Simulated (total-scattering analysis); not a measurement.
# Liquid (Co₀.₆₃,Mg₀.₃₇)O: G(r) peak by peak

512 atoms of liquid (Co₀.₆₃,Mg₀.₃₇)O at 4320 K were simulated by classical molecular dynamics, Morse and Coulomb pair potential with partial charges (Pedone, Malavasi, Menziani, Cormack and Segre, J. Phys. Chem. B 110, 11780 (2006)). The density is 2.48 g/cm³. All curves are averages over 5.2 ps.

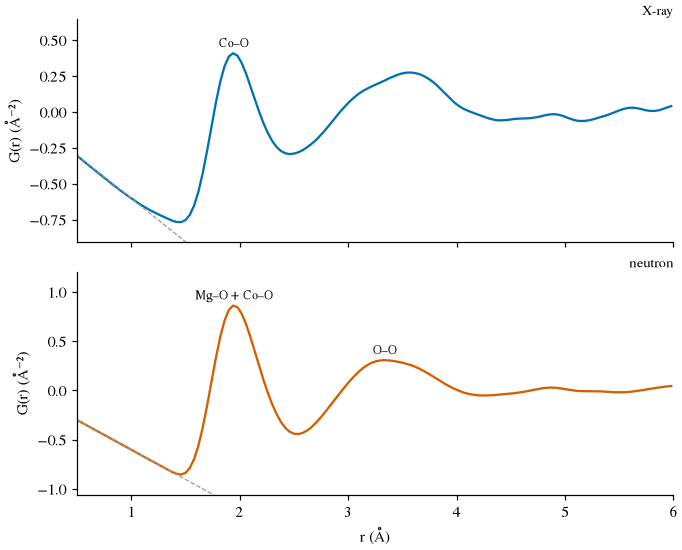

In the X-ray curve the peak at 1.94 Å comes mainly from Co–O pairs. In the neutron curve the peak at 1.95 Å comes mainly from Mg–O and Co–O pairs together and that at 3.34 Å from O–O pairs. X-rays bring out Co–Co (34 % of their weight at Q = 0, 3 % for neutrons), neutrons O–O (39 % against 7 %). At small r no two atoms meet, and G(r) follows −4πρ₀r (dashed) with ρ₀ = 0.0479 atoms per Å³. Measured curves are checked by that slope. The curves include the broadening of a measurement up to Q = 20 Å⁻¹ with a Lorch window.

Run time: 3.7 min on 1 thread of Intel Xeon Platinum 8259CL at 2.50GHz (Skylake/Cascade Lake), shared host (LAMMPS, dynamics of 58027 steps in all, Mg47Co81O128, 512 atoms).
